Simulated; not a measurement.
# AlP: what strain does to the gap

AlP in the cubic space group F4̄3m, a = 5.506 Å. The crystal was stretched or squeezed along [110] and left free in the directions perpendicular to that; bands by Quantum ESPRESSO with PBE. The gap is that between the band edges, searched over the whole zone.

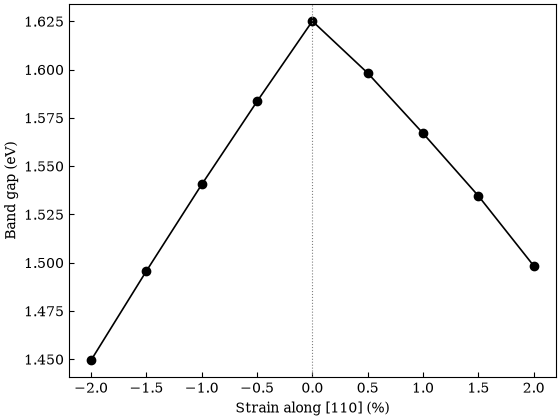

The gap is widest in the unstrained crystal, 1.63 eV, and narrows whichever way it is strained, by about 83 meV per percent of compression and 54 meV per percent of stretching at first. Such a kink is the mark of degenerate band edges: strain makes directions of the cubic crystal unequal, the levels or valleys part, and the one that moves into the gap sets it. The gap itself is probably too small, as PBE gaps mostly are.

Values given without a source come from calculations.

Measured cost of this study's runs, whether or not they are used above (Quantum ESPRESSO's pw.x, PBE, AlP, 2 atoms, cutoff 44 Ry), all on 4 MPI ranks of Arm Neoverse V1, shared host:

| run | k-mesh | dense mesh | runs | wall time |
| --- | --- | --- | --- | --- |
| SCF | 6×6×6 | – | 1 | 1.3 s |
| cell relaxation | 8×8×8 | – | 1 | 7.1 s |
| SCF | 8×8×8 | – | 2 | 1.9 to 2.2 s each |
| states at fixed density | 16×16×16 | 16×16×16 | 1 | 7 s |
| bands at fixed density | – | – | 18 | 3 to 9.5 s each |
| relaxation of atoms | 8×8×8 | – | 11 | 9.4 to 11 s each |
| states at fixed density | 8×8×8 | 8×8×8 | 8 | 5 to 5.2 s each |

Each time is that of one step. Some steps read the files of earlier runs, which need not all be listed here.

[This study's Quantum ESPRESSO runs used version 7.5.]
